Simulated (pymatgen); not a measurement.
# KAgF₃: powder lines of still and of vibrating atoms

KAgF₃ (space group Cmmm, No. 65), with a = 6.186 Å, b = 6.270 Å and c = 4.150 Å. The lines were computed for Mo Kα₁ radiation (0.7093 Å) by kinematic theory, once with the atoms at rest and then with B factors that average 0.69 Å², 1.39 Å² and 2.77 Å². Each pattern is scaled to its strongest line; the right panel compares each line with its height for atoms at rest, relative to the line at the lowest angle.

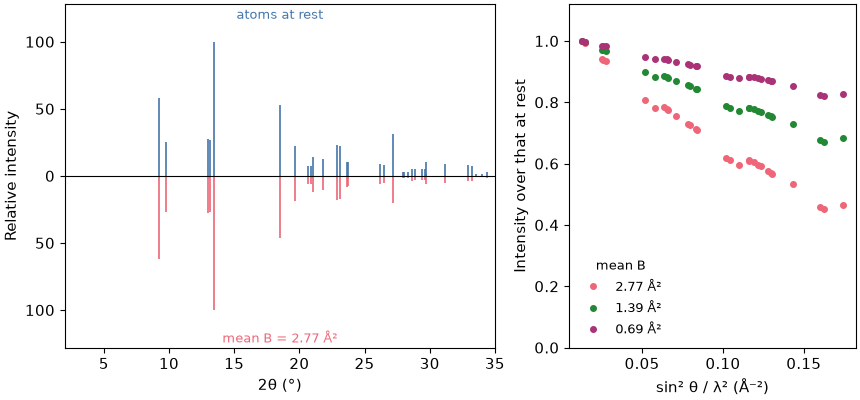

Thermal motion leaves every line where it is and weakens it by exp(−2B sin² θ/λ²), the more the higher the angle. (332) at 34.43°, the line at the highest angle that all runs share, keeps 46 % of its intensity when B averages 2.77 Å², measured against (110) at 9.24°. The formula with that mean B gives 41 %. The difference comes from the atoms' unlike B factors, which weigh differently in each line.

What the underlying runs cost (pymatgen, X-ray powder pattern, KAgF3): 4 runs, 1.2 to 1.3 s each, on 1 thread of Arm Neoverse V2, shared host.
